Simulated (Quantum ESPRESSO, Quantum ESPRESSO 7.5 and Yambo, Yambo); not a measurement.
# Quasiparticle gap of ZrS2 (P-3m1) in Yambo

Wanted: ground state, empty states, screening and self-energy for ZrS2 (P-3m1).

Calculated with Quantum ESPRESSO 7.5 and Yambo 5.3.0; PBE and many-body steps on it, plane waves.

**Experimental background.**

- Gap 1.68 eV: fundamental indirect gap, quoted from earlier experiment; bulk crystal (quoted in “Stress-Tuned Optical Transitions in Layered 1T-MX2 (M= Hf, Zr, Sn; X= S, Se) Crystals”, 2022, arxiv:2210.12074).

Report form: the programs' logs are mostly left out.

### Step 1. The starting structure

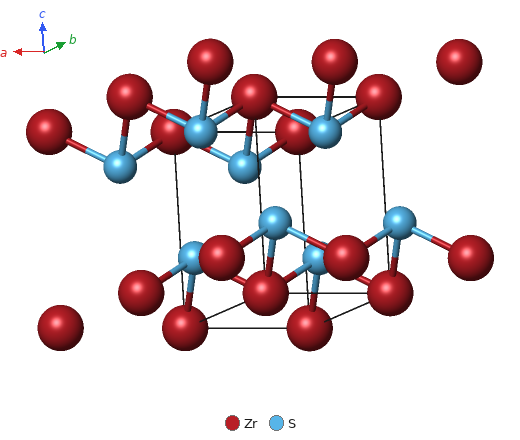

Start, viewed from a free direction; zirconium red, sulfur blue. 2×2×1 cells are drawn. Bonds to atoms that aren't drawn are left out. Some periodic images of atoms are drawn too.

The cell and positions are those that the Materials Project relaxed with its own functionals (PBE, PBE+U or r2SCAN), kept fixed.

### Step 2. Ground state

This step: Quantum ESPRESSO 7.5; DFT, PBE with spin-orbit coupling, plane waves, norm-conserving pseudopotentials.

The ground-state density comes first.

Contents of pw.in:

```
&control
  calculation = 'scf'
  prefix = 'x'
  outdir = 'o'
  pseudo_dir = 'pseudo'
/
&system
  ibrav = 0
  nat = 3
  ntyp = 2
  ecutwfc = 58.0
  nbnd = 34
  force_symmorphic = .true.
  noncolin = .true.
  lspinorb = .true.
/
&electrons
  conv_thr = 1e-10
  electron_maxstep = 80
  mixing_beta = 0.5
/
ATOMIC_SPECIES
  Zr 91.224 Zr.upf
  S 32.06 S.upf
CELL_PARAMETERS angstrom
  3.6913825498 0.0000000000 0.0000000000
  -1.8456912749 3.1968310632 0.0000000000
  0.0000000000 0.0000000000 6.0410770100
ATOMIC_POSITIONS crystal
  Zr 0.0000000000 0.0000000000 0.0000000000
  S 0.6666666667 0.3333333333 0.7620900300
  S 0.3333333333 0.6666666667 0.2379099700
K_POINTS automatic
  6 6 4 0 0 0
```

The run is started by

```console
OMP_NUM_THREADS=1 mpirun -n 4 pw.x -nk 4 -in pw.in > pw.out
```

Wall time 22 s (4 MPI ranks of AMD EPYC 7R43, shared host); peak memory 0.53 GiB; 88 s of CPU time.

Numbers from this step:

* total energy: -1982.7299 eV
* gap: 1.045 eV
* k of the valence top: 0, 0, 0
* k of the conduction bottom: 0, -0.5, -0.5
* least direct gap: 1.600 eV

The gap is indirect, with the least direct gap 0.55 eV higher.

### Step 3. Bands along the symmetry lines

Levels along a band path, at the cheap level, show where the edges lie and whether the meshes to come will hold them.

Contents of pw.in:

```
&control
  calculation = 'bands'
  prefix = 'x'
  outdir = 'o'
  pseudo_dir = 'pseudo'
/
&system
  ibrav = 0
  nat = 3
  ntyp = 2
  ecutwfc = 58.0
  nbnd = 36
  force_symmorphic = .true.
  noncolin = .true.
  lspinorb = .true.
/
&electrons
  conv_thr = 1e-9
  electron_maxstep = 80
  diago_full_acc = .true.
  diago_thr_init = 5e-6
/
ATOMIC_SPECIES
  Zr 91.224 Zr.upf
  S 32.06 S.upf
CELL_PARAMETERS angstrom
  3.6913825498 0.0000000000 0.0000000000
  -1.8456912749 3.1968310632 0.0000000000
  0.0000000000 0.0000000000 6.0410770100
ATOMIC_POSITIONS crystal
  Zr 0.0000000000 0.0000000000 0.0000000000
  S 0.6666666667 0.3333333333 0.7620900300
  S 0.3333333333 0.6666666667 0.2379099700
K_POINTS crystal
  75
  0.00000000 0.00000000 0.00000000 1
  0.06250000 0.00000000 0.00000000 1
  0.12500000 0.00000000 0.00000000 1
  0.18750000 0.00000000 0.00000000 1
  0.25000000 0.00000000 0.00000000 1
  0.31250000 0.00000000 0.00000000 1
  0.37500000 0.00000000 0.00000000 1
  0.43750000 0.00000000 0.00000000 1
  0.50000000 0.00000000 0.00000000 1
  0.47916667 0.04166667 0.00000000 1
  0.45833333 0.08333333 0.00000000 1
  0.43750000 0.12500000 0.00000000 1
  0.41666666 0.16666666 0.00000000 1
  0.39583333 0.20833333 0.00000000 1
  0.37500000 0.25000000 0.00000000 1
  0.35416666 0.29166666 0.00000000 1
  0.33333333 0.33333333 0.00000000 1
  0.29166666 0.29166666 0.00000000 1
  0.25000000 0.25000000 0.00000000 1
  0.20833333 0.20833333 0.00000000 1
  0.16666666 0.16666666 0.00000000 1
  0.12500000 0.12500000 0.00000000 1
  0.08333333 0.08333333 0.00000000 1
  0.04166667 0.04166667 0.00000000 1
  0.00000000 0.00000000 0.00000000 1
  0.00000000 0.00000000 0.06250000 1
  0.00000000 0.00000000 0.12500000 1
  0.00000000 0.00000000 0.18750000 1
  0.00000000 0.00000000 0.25000000 1
  0.00000000 0.00000000 0.31250000 1
  0.00000000 0.00000000 0.37500000 1
  0.00000000 0.00000000 0.43750000 1
  0.00000000 0.00000000 0.50000000 1
  0.06250000 0.00000000 0.50000000 1
  0.12500000 0.00000000 0.50000000 1
  0.18750000 0.00000000 0.50000000 1
  0.25000000 0.00000000 0.50000000 1
  0.31250000 0.00000000 0.50000000 1
  0.37500000 0.00000000 0.50000000 1
  0.43750000 0.00000000 0.50000000 1
  0.50000000 0.00000000 0.50000000 1
  0.47916667 0.04166667 0.50000000 1
  0.45833333 0.08333333 0.50000000 1
  0.43750000 0.12500000 0.50000000 1
  0.41666666 0.16666666 0.50000000 1
  0.39583333 0.20833333 0.50000000 1
  0.37500000 0.25000000 0.50000000 1
  0.35416666 0.29166666 0.50000000 1
  0.33333333 0.33333333 0.50000000 1
  0.29166666 0.29166666 0.50000000 1
  0.25000000 0.25000000 0.50000000 1
  0.20833333 0.20833333 0.50000000 1
  0.16666666 0.16666666 0.50000000 1
  0.12500000 0.12500000 0.50000000 1
  0.08333333 0.08333333 0.50000000 1
  0.04166667 0.04166667 0.50000000 1
  0.00000000 0.00000000 0.50000000 1
  0.50000000 0.00000000 0.50000000 1
  0.50000000 0.00000000 0.43750000 1
  0.50000000 0.00000000 0.37500000 1
  0.50000000 0.00000000 0.31250000 1
  0.50000000 0.00000000 0.25000000 1
  0.50000000 0.00000000 0.18750000 1
  0.50000000 0.00000000 0.12500000 1
  0.50000000 0.00000000 0.06250000 1
  0.50000000 -0.00000000 0.00000000 1
  0.33333333 0.33333333 0.50000000 1
  0.33333333 0.33333333 0.43750000 1
  0.33333333 0.33333333 0.37500000 1
  0.33333333 0.33333333 0.31250000 1
  0.33333333 0.33333333 0.25000000 1
  0.33333333 0.33333333 0.18750000 1
  0.33333333 0.33333333 0.12500000 1
  0.33333333 0.33333333 0.06250000 1
  0.33333333 0.33333333 0.00000000 1
```

The job ended after 21 s (4 MPI ranks; peak memory 0.37 GiB).

This step gave:

- gap: 1.020 eV
- k of the valence top: 0.125, 0, 0
- k of the conduction bottom: 0.5, 0, 0.5
- least direct gap: 1.600 eV

The gap is 1.020 eV, −0.024 eV from the run before at this level.

The electronic bands at the labelled points (eV, zero at the top of the highest filled band):

```csv
point,band 21,band 22,band 23,band 24,band 25,band 26,band 27,band 28
Γ,-0.05,-0.05,-0.02,-0.02,1.58,1.58,1.58,1.58
M,-1.66,-1.66,-1.16,-1.16,1.19,1.19,3.23,3.23
K,-1.97,-1.97,-1.42,-1.42,2.19,2.19,3.14,3.14
Γ,-0.05,-0.05,-0.02,-0.02,1.58,1.58,1.58,1.58
A,-0.23,-0.23,-0.15,-0.15,1.55,1.55,1.55,1.55
L,-0.99,-0.99,-0.78,-0.78,1.02,1.02,3.22,3.22
H,-1.75,-1.75,-1.75,-1.75,2.28,2.28,2.90,2.90
A,-0.23,-0.23,-0.15,-0.15,1.55,1.55,1.55,1.55
jump to L,-0.99,-0.99,-0.78,-0.78,1.02,1.02,3.22,3.22
M,-1.66,-1.66,-1.16,-1.16,1.19,1.19,3.23,3.23
jump to H,-1.75,-1.75,-1.75,-1.75,2.28,2.28,2.90,2.90
K,-1.97,-1.97,-1.42,-1.42,2.19,2.19,3.14,3.14
```

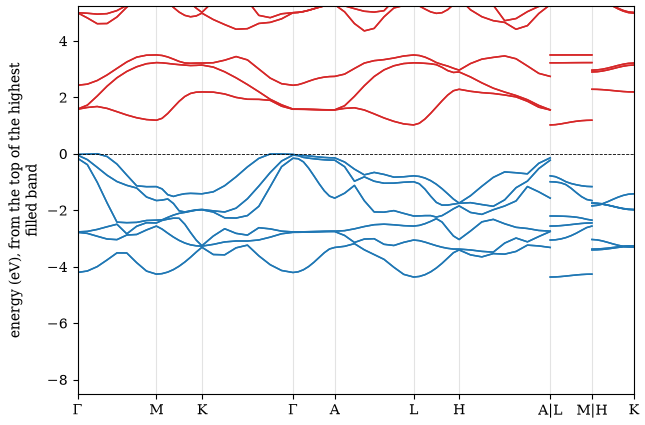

Electronic bands along the path; lines of filled and empty bands in two colours.

### Step 4. Empty states on the mesh, 6×6×4 mesh, 196 bands

The sums over transitions need many empty states on a uniform mesh; this step solves for them.

Contents of pw.in:

```
&control
  calculation = 'nscf'
  prefix = 'x'
  outdir = 'o'
  pseudo_dir = 'pseudo'
/
&system
  ibrav = 0
  nat = 3
  ntyp = 2
  ecutwfc = 58.0
  nbnd = 196
  force_symmorphic = .true.
  noncolin = .true.
  lspinorb = .true.
/
&electrons
  conv_thr = 1e-9
  electron_maxstep = 80
  diago_full_acc = .true.
  diago_thr_init = 5e-6
/
ATOMIC_SPECIES
  Zr 91.224 Zr.upf
  S 32.06 S.upf
CELL_PARAMETERS angstrom
  3.6913825498 0.0000000000 0.0000000000
  -1.8456912749 3.1968310632 0.0000000000
  0.0000000000 0.0000000000 6.0410770100
ATOMIC_POSITIONS crystal
  Zr 0.0000000000 0.0000000000 0.0000000000
  S 0.6666666667 0.3333333333 0.7620900300
  S 0.3333333333 0.6666666667 0.2379099700
K_POINTS automatic
  6 6 4 0 0 0
```

Run time: 54 s. Hardware: 4 MPI ranks; peak memory 0.74 GiB.

Numbers from this step:

```yaml
gap: 1.045 eV
k_of_the_valence_top: 0, 0, 0
k_of_the_conduction_bottom: 0, -0.5, -0.5
least_direct_gap: 1.600 eV
k_points_computed: 24
lowest_point_of_the_top_converged_band_above_the_valence_top: 55.3540 eV
```

On this mesh the gap is 1.045 eV.

### Step 5. Conversion and set-up

This step: Yambo 5.3.0; conversion and set-up on PBE with spin-orbit coupling, plane waves, norm-conserving pseudopotentials.

The states are converted to the many-body program's format and the q mesh is built.

The run is started by

```console
(cd o/x.save; p2y > p2y.log; mv SAVE ../..); yambo > setup.log
```

### Step 6. Screening and self-energy, 6×6×4 mesh, 196 bands, screening to 108.8 eV

Now the one-shot GW correction: screening in the RPA, then the self-energy of the levels asked for.

This step: G0W0 on PBE with spin-orbit coupling, plane waves, norm-conserving pseudopotentials.

Contents of gw4.in:

```
HF_and_locXC
gw0
dyson
ppa
em1d
rim_cut
RandQpts= 1000000
RandGvec= 1 RL
EXXRLvcs= 58 Ry
VXCRLvcs= 232 Ry
Chimod= "HARTREE"
% BndsRnXp
 1 | 196 |
%
NGsBlkXp= 8 Ry
% LongDrXp
 1 | 1 | 1 |
%
% GbndRnge
 1 | 196 |
%
DysSolver= "n"
ExtendOut
PPAPntXp= 27.21138 eV
% QPkrange
 1 | 1 | 21 | 28 |
 12 | 12 | 21 | 28 |
%
```

The run is started by

```console
OMP_NUM_THREADS=1 mpirun -n 4 yambo -F gw4.in -J gw4 -C gw4 > gw4.log
```

This step gave:

| Quantity | Value |
| --- | --- |
| G0W0 gap on the points computed | 2.084 eV |
| starting gap on the mesh | 1.045 eV |
| k of the valence top | 0, 0, 0 |
| k of the conduction bottom | 0, -0.5, -0.5 |
| least direct G0W0 gap on the computed points | 2.842 eV |
| Z at the valence top | 0.7748 |
| Z at the conduction bottom | 0.7903 |

The gap on the mesh goes from 1.04 eV to 2.08 eV, a correction of +1.04 eV.

Limits: finite bands, cutoff and mesh. v1 is the top filled band, c1 the lowest empty one. The levels before and after the correction (eV, zero at the valence-band top of each column):

```csv
,conduction bottom,valence top
Kohn-Sham,1.04,0.00
G0W0,2.08,0.00
```

```csv
,level,energy (eV)
Kohn-Sham,Γ v3,-0.023
Kohn-Sham,Γ v2-v1,0.000
Kohn-Sham,Γ c1-c2,1.600
Kohn-Sham,Γ c3,1.605
Kohn-Sham,(0 -0.5 -0.5) v3,-0.968
Kohn-Sham,(0 -0.5 -0.5) v2-v1,-0.759
Kohn-Sham,(0 -0.5 -0.5) c1-c2,1.045
Kohn-Sham,(0 -0.5 -0.5) c3,3.244
G0W0,Γ v3,-0.002
G0W0,Γ v2-v1,0.000
G0W0,Γ c1-c2,2.842
G0W0,Γ c3,2.850
G0W0,(0 -0.5 -0.5) v3,-1.037
G0W0,(0 -0.5 -0.5) v2-v1,-0.817
G0W0,(0 -0.5 -0.5) c1-c2,2.084
G0W0,(0 -0.5 -0.5) c3,4.688
```

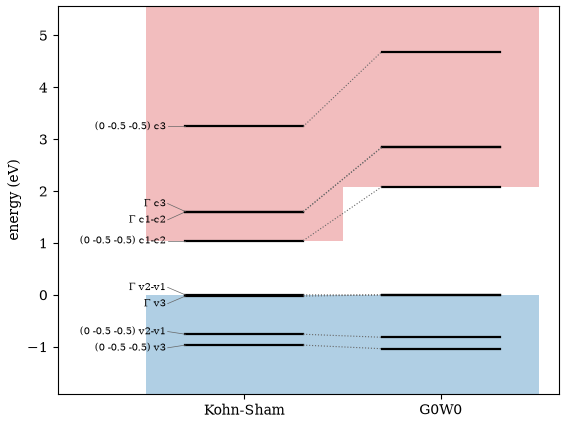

Levels before and after the correction. Shaded: valence and conduction bands.

### Step 7. Where the time went

Times are wall times on the hardware named with each run, good to a factor of about two.

```csv
step,time,memory (GiB)
ground state,22 s,0.53
bands along the symmetry lines,21 s,0.37
empty states on the mesh,54 s,0.74
```

### Step 8. Results

- PBE gap: 1.02 eV, indirect
- G0W0 gap on the mesh: 2.08 eV
- G0W0 gap over the zone (rigid shift): 2.06 eV
- GW settings: 6×6×4 mesh, 196 bands, screening to 108.8 eV, Godby-Needs plasmon pole
- known limits: not at the basis limit

What this shows: G0W0 moves the gap on the mesh from 1.04 eV to 2.08 eV (+1.04 eV), with Z of 0.77 and 0.79 at the edges. The mesh misses the band edges by 0.02 eV in all; a rigid shift gives 2.06 eV for the zone. Only 2 of the mesh's irreducible points were corrected, so a valley elsewhere could overtake. The dearest step here is «screening and self-energy». Against experiment, by G0W0@PBE: the gap of 2.06 eV lies +0.38 eV from the measured 1.68 eV (indirect, quoted 2022). The calculation has static nuclei and no excitons; a measured gap holds zero-point and thermal motion, which mostly lowers it. Bands and cutoff are finite, so the gap is not at the basis limit. The miss can reach some tenths of an eV and take either sign; the mesh is an error of its own. In the G0W0 run levels were corrected at 2 k points alone, so a gap called «on the mesh» is the least over those, and an edge elsewhere would be missed.

[Paths, hosts, dates, memory and timing lines, banners, echoed tables and standing remarks are left out of the program output.]

[Logs are printed without paths, hosts, clocks, repeated set-up lines and the standing remarks that a program may print on its own settings, such as how far it seeks lower states.]

[Runs of the session that timed out or met a known fault of the program may be left out.]

[Hosts, paths, dates, database ids (printed as entryN), source tags and the programs' standing remarks are cut or masked in the printed files.]
